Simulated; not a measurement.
## The substitutional impurity Sn_C in MgB2C2 (Pnnm) at charge −1

Aim: the structure, spin and electronic states of Sn_C in MgB2C2 (Pnnm) with charge −1. The model is a cell of 80 host atoms with 1 C taken out and 1 Sn put in.

Program: an electronic-structure code. Level of theory: plane-wave PAW DFT, PBEsol; relaxation and single points of a defect supercell at fixed charge in a uniform background. Results are calculated unless marked as measured.

## Step 1: The starting structure

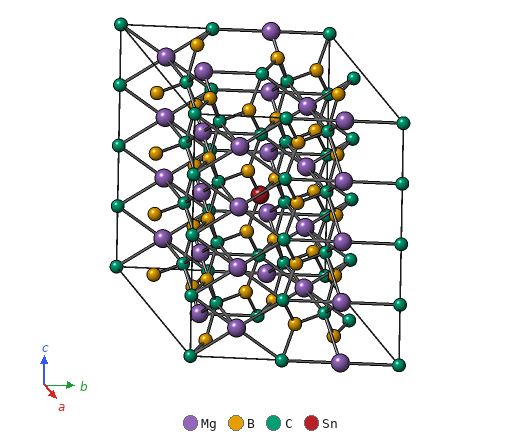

Start, viewed slightly off an axis; magnesium purple, boron orange, carbon teal, tin red. Some periodic images of atoms are drawn too.

The cell holds 80 atoms: 16 Mg, 32 B, 31 C and 1 Sn. Cell: a = 8.529 Å, b = 8.529 Å, c = 11.064 Å, α = 90.0°, β = 90.0°, γ = 65.6°. It derives from MgB2C2 (space group Pnnm). Nearest the centre at fractional (0.497, 0.282, 0.625): Sn55 at 0.00 Å, B45 at 1.57 Å, B72 at 1.59 Å, B52 at 1.59 Å, Mg64 at 2.33 Å, Mg44 at 2.33 Å, Mg42 at 2.39 Å, C78 at 2.72 Å. The cell carries charge −1.

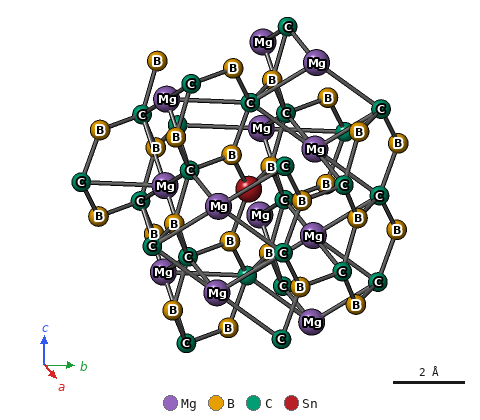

The atoms within 5 Å of the centre.

As a file:

```xyz
80
Lattice="4.6170 7.1710 0.0000 -4.6170 7.1710 0.0000 0.0000 0.0000 11.0636" Properties=species:S:1:pos:R:3 pbc="T T T"
Mg   -2.3085    3.5855    1.3829
Mg    2.3085    3.5855    1.3829
Mg    0.0000    0.0000    0.0000
Mg    0.0000    7.1710    0.0000
B    -0.5350    5.2320    1.3829
B    -0.5350   12.4030    1.3829
B     0.5350    1.9390    1.3829
B     0.5350    9.1100    1.3829
B    -1.7735    8.8175    0.0000
B     2.8435    8.8175    0.0000
B    -2.8435    5.5245    0.0000
B     1.7735    5.5245    0.0000
C    -0.9958    1.5835    1.3829
C    -0.9958    8.7545    1.3829
C     0.9958    5.5875    1.3829
C     0.9958   12.7585    1.3829
C    -1.3128    5.1690    0.0000
C     3.3043    5.1690    0.0000
C    -3.3043    9.1730    0.0000
C     1.3128    9.1730    0.0000
Mg   -2.3085    3.5855    4.1488
Mg    2.3085    3.5855    4.1488
Mg    0.0000    0.0000    2.7659
Mg    0.0000    7.1710    2.7659
B    -0.5350    5.2320    4.1488
B    -0.5350   12.4030    4.1488
B     0.5350    1.9390    4.1488
B     0.5350    9.1100    4.1488
B    -1.7735    8.8175    2.7659
B     2.8435    8.8175    2.7659
B    -2.8435    5.5245    2.7659
B     1.7735    5.5245    2.7659
C    -0.9958    1.5835    4.1488
C    -0.9958    8.7545    4.1488
C     0.9958    5.5875    4.1488
C     0.9958   12.7585    4.1488
C    -1.3128    5.1690    2.7659
C     3.3043    5.1690    2.7659
C    -3.3043    9.1730    2.7659
C     1.3128    9.1730    2.7659
Mg   -2.3085    3.5855    6.9147
Mg    2.3085    3.5855    6.9147
Mg    0.0000    0.0000    5.5318
Mg    0.0000    7.1710    5.5318
B    -0.5350    5.2320    6.9147
B    -0.5350   12.4030    6.9147
B     0.5350    1.9390    6.9147
B     0.5350    9.1100    6.9147
B    -1.7735    8.8175    5.5318
B     2.8435    8.8175    5.5318
B    -2.8435    5.5245    5.5318
B     1.7735    5.5245    5.5318
C    -0.9958    1.5835    6.9147
C    -0.9958    8.7545    6.9147
Sn    0.9958    5.5875    6.9147
C     0.9958   12.7585    6.9147
C    -1.3128    5.1690    5.5318
C     3.3043    5.1690    5.5318
C    -3.3043    9.1730    5.5318
C     1.3128    9.1730    5.5318
Mg   -2.3085    3.5855    9.6806
Mg    2.3085    3.5855    9.6806
Mg    0.0000    0.0000    8.2977
Mg    0.0000    7.1710    8.2977
B    -0.5350    5.2320    9.6806
B    -0.5350   12.4030    9.6806
B     0.5350    1.9390    9.6806
B     0.5350    9.1100    9.6806
B    -1.7735    8.8175    8.2977
B     2.8435    8.8175    8.2977
B    -2.8435    5.5245    8.2977
B     1.7735    5.5245    8.2977
C    -0.9958    1.5835    9.6806
C    -0.9958    8.7545    9.6806
C     0.9958    5.5875    9.6806
C     0.9958   12.7585    9.6806
C    -1.3128    5.1690    8.2977
C     3.3043    5.1690    8.2977
C    -3.3043    9.1730    8.2977
C     1.3128    9.1730    8.2977
```

The host's dielectric constants go in as inputs: (10.49, 6.47, 9.37) for the electrons alone, (15.98, 10.31, 13.23) with the ions, computed on the host (DFPT, PBEsol).

The cell's shortest repeat is 8.5 Å.

The total moment is held at 1 μB.

## Step 2: Relaxation, PBEsol

The atoms start from small random displacements, which break the site symmetry. Forces are taken at one point at (¼, ¼, ¼). The cell holds 1 electron more than the neutral one, with a uniform background that keeps it neutral on the whole. The electron count is odd, so at least one spin is unpaired; this run locks the moment at 1 μB.

Input file qm1_M1.relax/input.yaml:

```yaml
crystal:
  lattice:
    - [4.61704894, 7.17101119, 0.0]
    - [-4.61704894, 7.17101119, 0.0]
    - [0.0, 0.0, 2.76589616]
  atoms:
    - { symbol: Mg, position: [0.0, 0.5, 0.5] }
    - { symbol: Mg, position: [0.5, 0.0, 0.5] }
    - { symbol: Mg, position: [0.0, 0.0, 0.0] }
    - { symbol: Mg, position: [0.5, 0.5, 0.0] }
    - { symbol: B, position: [0.30686491, 0.42274144, 0.5] }
    - { symbol: B, position: [0.80686491, 0.92274144, 0.5] }
    - { symbol: B, position: [0.19313509, 0.07725856, 0.5] }
    - { symbol: B, position: [0.69313509, 0.57725856, 0.5] }
    - { symbol: B, position: [0.42274144, 0.80686491, 0.0] }
    - { symbol: B, position: [0.92274144, 0.30686491, 0.0] }
    - { symbol: B, position: [0.07725856, 0.69313509, 0.0] }
    - { symbol: B, position: [0.57725856, 0.19313509, 0.0] }
    - { symbol: C, position: [0.00257364, 0.21824658, 0.5] }
    - { symbol: C, position: [0.50257364, 0.71824658, 0.5] }
    - { symbol: C, position: [0.49742636, 0.28175342, 0.5] }
    - { symbol: C, position: [0.99742636, 0.78175342, 0.5] }
    - { symbol: C, position: [0.21824658, 0.50257364, 0.0] }
    - { symbol: C, position: [0.71824658, 0.00257364, 0.0] }
    - { symbol: C, position: [0.28175342, 0.99742636, 0.0] }
    - { symbol: C, position: [0.78175342, 0.49742636, 0.0] }
  supercell: [1, 1, 4]
  defects: [{ substitution: { at: 54, symbol: Sn } }]
total_charge: -1
basis:
  ecutwfc: 420
  xc_grid: 2
hamiltonian:
  xc: pbesol
kpoints:
  mp_grid: { grid: [1, 1, 1], shift: [0.25, 0.25, 0.25] }
magnetization:
  spin_polarized: true
  initial_magnetization: 1
  spin_locking: { lock_magnetization: hard }
scf:
  occupations: { method: fixed }
  max_iter: 80
output:
  forces: true
  charged_corrections:
    epsilon: [10.49, 6.47, 9.37]
    static_epsilon: [15.98, 10.31, 13.23]
relax:
  f_tol: 0.02
  max_steps: 80
  random_displacement: { seed: 2794 }
checkpoint:
  write: "../qm1_M1.relax.run"
  compress: false
  write_wavefunctions: true
  write_every: 100000
```

Command:

```bash
$ dft run input.yaml --threads 2 --pin off --max-ram 3768MiB --backend cpu --events-out ev --progress --plain --runs-dir out
```

Numbers of over 12 decimals in the logs are rounded to 6 here.

What it wrote:

```text
[... repeated set-up lines and file paths are left out, and long positions are rounded to six places ...]
Engine: dft, aarch64-unknown-linux-gnu
Pseudopotentials: kind: paw
Pseudopotential: Mg, paw, valence charge 10, recommended cutoff 420 eV (normal), Mg.paw
Pseudopotential: B, paw, valence charge 3, recommended cutoff 420 eV (normal), B.paw
Pseudopotential: C, paw, valence charge 4, recommended cutoff 420 eV (normal), C.paw
Pseudopotential: Sn, paw, valence charge 14, recommended cutoff 420 eV (normal), Sn.paw
Functional definition: PBEsol
  exchange = pbesol_x
  correlation = pbesol_c
Crystal: 80 atoms, lattice volume = 732.606 Å³
Basis set: ecut = 420 eV, 14317 PW (Γ), exchange–correlation on 120×120×150 points (8 copies of the dense FFT grid, shifted against one another)
Bands: 278, of which v1, the nominal top of the filled ones, is band 198 counted from 1 (197 counted from 0)
Symmetry: 1 space group operations
k-points: 1
Non-local potential: Mg, projectors of the file, l = 0: 3, l = 1: 2, l = 2: 1
Non-local potential: B, projectors of the file, l = 0: 2, l = 1: 2, l = 2: 1
Non-local potential: C, projectors of the file, l = 0: 2, l = 1: 2, l = 2: 1
Non-local potential: Sn, projectors of the file, l = 0: 2, l = 1: 2, l = 2: 2, l = 3: 2
PAW form: soft (Blöchl's): semilocal exchange-correlation on the pseudo side does not see the compensation charge
PAW frozen core: Mg, regenerated for the run's functional, and the local potential with it (the file was generated under x = pbe(κ = 0.804, μ = 0.219515), c = pbe(β = 0.066725))
PAW frozen core: B, regenerated for the run's functional, and the local potential with it (the file was generated under x = pbe(κ = 0.804, μ = 0.219515), c = pbe(β = 0.066725))
PAW frozen core: C, regenerated for the run's functional, and the local potential with it (the file was generated under x = pbe(κ = 0.804, μ = 0.219515), c = pbe(β = 0.066725))
PAW frozen core: Sn, regenerated for the run's functional, and the local potential with it (the file was generated under x = pbe(κ = 0.804, μ = 0.219515), c = pbe(β = 0.066725))
PAW one-centre angular grid: Mg, 110 points (default); XC on 64 Gauss nodes
PAW one-centre angular grid: B, 110 points (default); XC on 64 Gauss nodes
PAW one-centre angular grid: C, 110 points (default); XC on 64 Gauss nodes
PAW one-centre angular grid: Sn, 590 points (default); XC on 64 Gauss nodes
Initial density: superposition of atomic densities (chi_scale 0.1, normalization cell, long waves kept (reshape's long-wave potential 0.15 eV rms))
Starting moments: Σ|m| = 1 μB on 80 of 80 sites
Initial wavefunctions: pseudopotential atomic-orbital guess
Functional: x = pbesol(κ = 0.804, μ = 0.123457), c = pbesol(β = 0.046)
SCF iter   1: F=—  HF=-49087.870845 eV  |F-HF|=—  |Δ(HF+E_count)|=         —  Δρ=5.55e-2 (↑5.52e-2 ↓5.55e-2)  dr2=1.14e2  dr2_m=4.54e-2  M=1.000 μB ∫|m|=1.003 μB  β_m=0.30  ethr=3.10e-3  ⟨swp⟩=5.0  Hψ=2038  notcnv=0  defer=150
preconditioner: auto → Resta (q_TF=auto, 2.461 Å⁻¹)  ε∞=3.8  [insulator: Δε(μ)=0.164 eV  Ē_g=13.202 eV  n_scr=194 (ndim 8)  ℏωp=22.0 eV  f_vac=0.000  ε∞_Penn≈3.8]
spin=Collinear: Resta preconditioning applied to the charge; magnetization (m = ρ↑ − ρ↓) channel mixes plain (no charge-response kernel on spin).
SCF iter   2: F=—  HF=-49065.778864 eV  |F-HF|=—  |Δ(HF+E_count)|=    2.21e1  Δρ=3.60e-2 (↑3.53e-2 ↓3.60e-2)  dr2=4.64e1  dr2_m=1.28e-2  M=1.000 μB ∫|m|=1.010 μB  β_m=0.55  ethr=3.10e-3  ⟨swp⟩=3.0  Hψ=851  notcnv=0  defer=148
SCF iter   3: F=—  HF=-49049.717060 eV  |F-HF|=—  |Δ(HF+E_count)|=    1.61e1  Δρ=7.80e-3 (↑7.80e-3 ↓7.14e-3)  dr2=2.97e0  dr2_m=1.05e-2  M=1.000 μB ∫|m|=1.086 μB  β_m=0.59  ethr=3.10e-3  ⟨swp⟩=4.0  Hψ=718  notcnv=0  defer=156
SCF iter   4: F=—  HF=-49049.099822 eV  |F-HF|=—  |Δ(HF+E_count)|=   6.17e-1  Δρ=2.68e-3 (↑2.68e-3 ↓2.56e-3)  dr2=3.59e-1  dr2_m=1.37e-3  M=1.000 μB ∫|m|=1.135 μB  β_m=0.64  ethr=7.52e-4  ⟨swp⟩=3.0  Hψ=738  notcnv=0  defer=156
SCF iter   5: F=—  HF=-49049.060407 eV  |F-HF|=—  |Δ(HF+E_count)|=   3.94e-2  Δρ=1.10e-3 (↑1.10e-3 ↓1.09e-3)  dr2=6.25e-2  dr2_m=1.69e-4  M=1.000 μB ∫|m|=1.149 μB  β_m=0.75  ethr=9.09e-5  ⟨swp⟩=3.5  Hψ=582  notcnv=0  defer=157
SCF iter   6: F=—  HF=-49049.062489 eV  |F-HF|=—  |Δ(HF+E_count)|=   2.08e-3  Δρ=4.59e-4 (↑4.59e-4 ↓4.19e-4)  dr2=1.70e-2  dr2_m=3.27e-5  M=1.000 μB ∫|m|=1.165 μB  β_m=0.72  ethr=1.58e-5  ⟨swp⟩=3.5  Hψ=728  notcnv=0  defer=157
SCF iter   7: F=—  HF=-49049.062254 eV  |F-HF|=—  |Δ(HF+E_count)|=   2.36e-4  Δρ=1.58e-4 (↑1.58e-4 ↓1.57e-4)  dr2=8.42e-4  dr2_m=3.37e-6  M=1.000 μB ∫|m|=1.172 μB  β_m=0.84  ethr=4.31e-6  ⟨swp⟩=3.0  Hψ=709  notcnv=0  defer=157
SCF iter   8: F=—  HF=-49049.062631 eV  |F-HF|=—  |Δ(HF+E_count)|=   3.77e-4  Δρ=6.46e-5 (↑6.46e-5 ↓5.84e-5)  dr2=2.80e-4  dr2_m=8.69e-7  M=1.000 μB ∫|m|=1.174 μB  β_m=0.78  ethr=2.13e-7  ⟨swp⟩=2.5  Hψ=725  notcnv=0  defer=156
SCF iter   9: F=—  HF=-49049.062628 eV  |F-HF|=—  |Δ(HF+E_count)|=   2.58e-6  Δρ=1.68e-5 (↑1.68e-5 ↓1.56e-5)  dr2=1.77e-5  dr2_m=7.64e-8  M=1.000 μB ∫|m|=1.175 μB  β_m=0.77  ethr=7.09e-8  ⟨swp⟩=3.0  Hψ=629  notcnv=0  defer=156
SCF iter  10: F=-49049.062630 eV  HF=-49049.062630 eV  |F-HF|=7.14e-7  |Δ(HF+E_count)|=   2.08e-6  Δρ=6.70e-6 (↑6.70e-6 ↓6.00e-6)  dr2=2.11e-6  dr2_m=1.57e-8  M=1.000 μB ∫|m|=1.175 μB  ethr=2.53e-9  ⟨swp⟩=4.5  Hψ=1294  notcnv=0
SCF 1 converged in 10 iterations: F = -49049.062630 eV  dr2 = 2.11e-6
  greatest PAW one-centre occupation: 1.000 electrons in one spin orbital (limit 2), on the Mg atom at site 43 (counted from 0), in its partial waves of l = 0
relax step   1: F+E_penalty+E_count = -49049.06262961 eV  Δ(F+E_penalty+E_count) = +0.000e0 eV  max|allowed force component| = 2.717e1 eV/Å  Δτ_max = 0.0000 Å  (10 SCF iters, dr2 threshold 1.00e-5 eV, accepted)
[... the SCF cycles and remarks between the steps are left out from here to the last step ...]
relax step   2: F+E_penalty+E_count = -49062.22873811 eV  Δ(F+E_penalty+E_count) = -1.317e1 eV  max|allowed force component| = 1.089e1 eV/Å  Δτ_max = 0.1996 Å  (6 SCF iters, dr2 threshold 1.00e-4 eV, accepted)
relax step   3: F+E_penalty+E_count = -49068.05118239 eV  Δ(F+E_penalty+E_count) = -5.822e0 eV  max|allowed force component| = 2.128e0 eV/Å  Δτ_max = 0.1968 Å  (6 SCF iters, dr2 threshold 1.00e-4 eV, accepted)
relax step   4: F+E_penalty+E_count = -49068.74435027 eV  Δ(F+E_penalty+E_count) = -6.932e-1 eV  max|allowed force component| = 1.408e0 eV/Å  Δτ_max = 0.2000 Å  (5 SCF iters, dr2 threshold 1.00e-4 eV, accepted)
[...]
relax step   9: F+E_penalty+E_count = -49070.22846536 eV  Δ(F+E_penalty+E_count) = -6.310e-2 eV  max|allowed force component| = 5.557e-1 eV/Å  Δτ_max = 0.2000 Å  (5 SCF iters, dr2 threshold 5.70e-5 eV, accepted)
relax step  10: F+E_penalty+E_count = -49070.25786820 eV  Δ(F+E_penalty+E_count) = -2.940e-2 eV  max|allowed force component| = 2.260e-1 eV/Å  Δτ_max = 0.0666 Å  (5 SCF iters, dr2 threshold 1.00e-4 eV, accepted)
relax step  11: F+E_penalty+E_count = -49070.17577282 eV  Δ(F+E_penalty+E_count) = +8.210e-2 eV  max|allowed force component| = 4.109e-1 eV/Å  Δτ_max = 0.2000 Å  (7 SCF iters, dr2 threshold 8.45e-6 eV, rejected (line search))
relax step  12: F+E_penalty+E_count = -49070.27233853 eV  Δ(F+E_penalty+E_count) = -1.447e-2 eV  max|allowed force component| = 4.241e-2 eV/Å  Δτ_max = 0.0401 Å  (9 SCF iters, accepted)
relax step  13: F+E_penalty+E_count = -49070.27103570 eV  Δ(F+E_penalty+E_count) = +1.303e-3 eV  max|allowed force component| = 1.154e-1 eV/Å  Δτ_max = 0.0539 Å  (8 SCF iters, rejected (line search))
SCF iter   1: F=—  HF=-49070.276744 eV  |F-HF|=—  |Δ(HF+E_count)|=         —  Δρ=7.25e-4 (↑7.08e-4 ↓7.25e-4)  dr2=1.13e-2  dr2_m=9.52e-6  M=1.000 μB ∫|m|=1.169 μB  β_m=0.30  ethr=2.81e-5  ⟨swp⟩=6.0  Hψ=969  notcnv=0  defer=157
SCF iter   2: F=—  HF=-49070.275022 eV  |F-HF|=—  |Δ(HF+E_count)|=   1.72e-3  Δρ=5.12e-4 (↑4.99e-4 ↓5.12e-4)  dr2=5.08e-3  dr2_m=4.71e-6  M=1.000 μB ∫|m|=1.169 μB  β_m=0.62  ethr=2.86e-6  ⟨swp⟩=1.0  Hψ=572  notcnv=0  defer=157
SCF iter   3: F=—  HF=-49070.273767 eV  |F-HF|=—  |Δ(HF+E_count)|=   1.26e-3  Δρ=6.16e-5 (↑6.16e-5 ↓6.16e-5)  dr2=7.53e-5  dr2_m=2.31e-7  M=1.000 μB ∫|m|=1.169 μB  β_m=0.66  ethr=1.29e-6  ⟨swp⟩=2.0  Hψ=749  notcnv=0  defer=155
SCF iter   4: F=—  HF=-49070.273776 eV  |F-HF|=—  |Δ(HF+E_count)|=   9.14e-6  Δρ=2.03e-5 (↑2.03e-5 ↓1.98e-5)  dr2=1.09e-5  dr2_m=5.69e-8  M=1.000 μB ∫|m|=1.169 μB  β_m=0.75  ethr=1.91e-8  ⟨swp⟩=2.0  Hψ=747  notcnv=0  defer=148
SCF iter   5: F=—  HF=-49070.273777 eV  |F-HF|=—  |Δ(HF+E_count)|=   8.94e-7  Δρ=5.93e-6 (↑5.93e-6 ↓5.45e-6)  dr2=2.65e-6  dr2_m=8.89e-9  M=1.000 μB ∫|m|=1.169 μB  β_m=0.73  ethr=2.76e-9  ⟨swp⟩=2.0  Hψ=747  notcnv=0  defer=148
SCF iter   6: F=—  HF=-49070.273777 eV  |F-HF|=—  |Δ(HF+E_count)|=   1.33e-7  Δρ=2.04e-6 (↑2.04e-6 ↓1.90e-6)  dr2=1.90e-7  dr2_m=1.60e-9  M=1.000 μB ∫|m|=1.169 μB  β_m=0.79  ethr=6.72e-10  ⟨swp⟩=2.0  Hψ=545  notcnv=0  defer=148
SCF iter   7: F=-49070.273777 eV  HF=-49070.273777 eV  |F-HF|=3.92e-9  |Δ(HF+E_count)|=   1.47e-8  Δρ=7.27e-7 (↑7.27e-7 ↓7.14e-7)  dr2=2.10e-8  dr2_m=2.02e-10  M=1.000 μB ∫|m|=1.169 μB  ethr=2.53e-11  ⟨swp⟩=3.0  Hψ=1344  notcnv=0
SCF 14 converged in 7 iterations: F = -49070.273777 eV  dr2 = 2.10e-8
relax step  14: F+E_penalty+E_count = -49070.27377665 eV  Δ(F+E_penalty+E_count) = -1.438e-3 eV  max|allowed force component| = 1.272e-2 eV/Å  Δτ_max = 0.0223 Å  (7 SCF iters, accepted)
NSCF: frozen V_eff on 1 k-points
the band table was solved once a step of the walk had ended and its energy, with any forces and stress, was formed, with the checks that follow a solve (2574 applications of the Hamiltonian). They found nothing against the state; [...]
SCF converged after 7 iterations
Stability checked in part: among states of this total moment the steps that led to this state did not find it unstable. No probe was made; neither looks for a lower state of another moment (fixed_total_moment; see scf.lower_state_search)
Magnetization: 1.0000 μB (198.0000 up, 197.0000 down)
Absolute magnetization: 1.1704 μB (∫|ρ↑−ρ↓|, with the PAW one-centre terms)
Spin contamination: 0.0016 ħ² per cell (⟨S²⟩ above its minimum at these occupations)
Per-site moments (μB) at R_I (Å): [(0.00148095, 0.954777), (0.00224099, 0.957723), (0.00236064, 0.958708), [... 77 left out ...]
Free energy (F): -49070.273777 eV
Harris-Foulkes:  -49070.273777 eV  (|F-HF|=3.92e-9)
Internal energy: -49070.273777 eV  (E = F + TS)
E sigma→0 (E₀):  -49070.273777 eV
Fermi energy:    9.628878 (↑ 9.628878, ↓ 8.716205) eV
--- Per-component energies (eV) ---
  E_band       = -4815.395994
  E_kinetic    = 5834.974722
  E_local      = -30414.929290  (includes V_loc(G=0)·N_el)
  E_nonlocal   = 2718.767794
  E_hartree    = 10957.351538
  E_xc         = -3386.194587
  E_vxc        = -3810.869761  (∫ρ·V_xc dr)
  E_paw        = -13925.514407  (= ΣΔE_a)
  E_vpaw       = -1058.041241  (= ΣTr[D̂ρ^β])
  E_aug_tail   = 0.000118  (compensation charges beyond the density's cutoff)
  E_ewald      = -20857.081167
  E_core_change = 2.351502  (= ΣΔE_core)
  E_smearing   = -0.000000  (= −TS)
  E_closure    = -0.000000  (closes the sum)
  E_deformation_potential = -17.035987  (in the stress; not in F)
  Σ components = -49070.273777   (vs F -49070.273777, Δ=0.00e0)
--- Forces (eV/Å), atoms counted from 1 ---
  atom   1  Mg    -0.00208299    -0.00258668    -0.00112248
  atom   2  Mg    -0.00107423    -0.00080954     0.00157613
  [... 39 atoms left out ...]
  atom  42  Mg     0.00052555     0.00026152    -0.00128814
  [... 1 atom left out ...]
  atom  44  Mg    -0.00010822     0.00064633    -0.00208444
  atom  45  B      0.00245149     0.00227810    -0.00161651
  [... 6 atoms left out ...]
  atom  52  B     -0.00232311    -0.00104831     0.00241396
  [... 2 atoms left out ...]
  atom  55  Sn     0.01114746    -0.01094927     0.00875240
  [... 1 atom left out ...]
  atom  57  C     -0.00152735     0.00169388    -0.00112272
  [... 6 atoms left out ...]
  atom  64  Mg    -0.00330672     0.00199721     0.00305109
  [... 7 atoms left out ...]
  atom  72  B      0.00206997     0.00348707    -0.01271865
  [... 4 atoms left out ...]
  atom  77  C     -0.00272958     0.00359261    -0.00139052
  atom  78  C     -0.00245574     0.00675202     0.00098260
  [... 2 atoms left out ...]
  max |Σ_I F_I| component: 1.46e-5 eV/Å
--- Charged-cell corrections in eV (Makov–Payne, q = -1.000 e, ε = [15.980, 10.310, 13.230]) ---
  F (periodic)     = -49070.273777  (uncorrected; the corrections below are reported, never added to it)
  E_corr1          = +0.170678  (monopole, q²α_M/2ε̄L, of the cell on which ε is isotropic)
  F Makov-Payne    = -49070.103099  (F + E_corr1; no measured alignment; for a localised charge, not one spread in a band: unchecked)
  no potential alignment in this run, which stands beside a crystal: run the host's input off dft write-host-input, and read the two finished runs by dft place-levels (neither reads a slab, a wire or a sheet, whose cell leaves a vacuum)
--- Band table (eV) ---
  k-point 0 ↑: bands = ["-66.6173", "-66.5892", "-66.5756", "-66.5622", [... 270 left out ...] "17.5885", "17.6417", "17.7073", "17.8182"]
  k-point 0 ↓: bands = ["-66.6165", "-66.5874", "-66.5749", "-66.5616", [... 270 left out ...] "17.6148", "17.6753", "17.7414", "17.8426"]
--- Relaxed structure (14 steps of the walk, 12 accepted, 0 SCFs on fresh bases) ---
  F+E_penalty+E_count = -49070.27377665 eV   max|allowed force component| = 1.272e-2 eV/Å
  atoms:
    - { symbol: Mg, position: [-0.001673, 0.497821, 0.125217] }
    - { symbol: Mg, position: [0.502023, -0.009703, 0.125851] }
    [... 39 atoms left out ...]
    - { symbol: Mg, position: [0.486996, 0.036821, 0.625083] }
    [... 1 atom left out ...]
    - { symbol: Mg, position: [0.426647, 0.572694, 0.492679] }
    - { symbol: B, position: [0.307945, 0.410698, 0.625981] }
    [... 6 atoms left out ...]
    - { symbol: B, position: [0.614053, 0.173294, 0.475998] }
    [... 2 atoms left out ...]
    - { symbol: Sn, position: [0.616912, 0.318402, 0.630283] }
    [... 1 atom left out ...]
    - { symbol: C, position: [0.222478, 0.485233, 0.500023] }
    [... 6 atoms left out ...]
    - { symbol: Mg, position: [0.410760, 0.583847, 0.755738] }
    [... 7 atoms left out ...]
    - { symbol: B, position: [0.612108, 0.169027, 0.778789] }
    [... 4 atoms left out ...]
    - { symbol: C, position: [0.219409, 0.482934, 0.751795] }
    - { symbol: C, position: [0.727077, -0.023348, 0.753506] }
    [... 2 atoms left out ...]
```

Run time: 7.7 min. Hardware: 2 threads of Arm Neoverse V1, shared host; peak memory 2.4 GiB; 15 min of CPU time.

(Part 1 of 2 ends here.)

[Logs are printed without paths, hosts, clocks, repeated set-up lines and the standing remarks that a program may print on its own settings, such as how far it seeks lower states.]

[Hosts, paths, dates, database ids (printed as entryN), source tags and the programs' standing remarks are cut or masked in the printed files.]

[A defect's name tells the site on which it was built; relaxed atoms can leave that site.]

[For some hosts the program warned that the k-mesh of the response run may be too coarse for force constants and the static dielectric constant; such warnings are not shown here.]
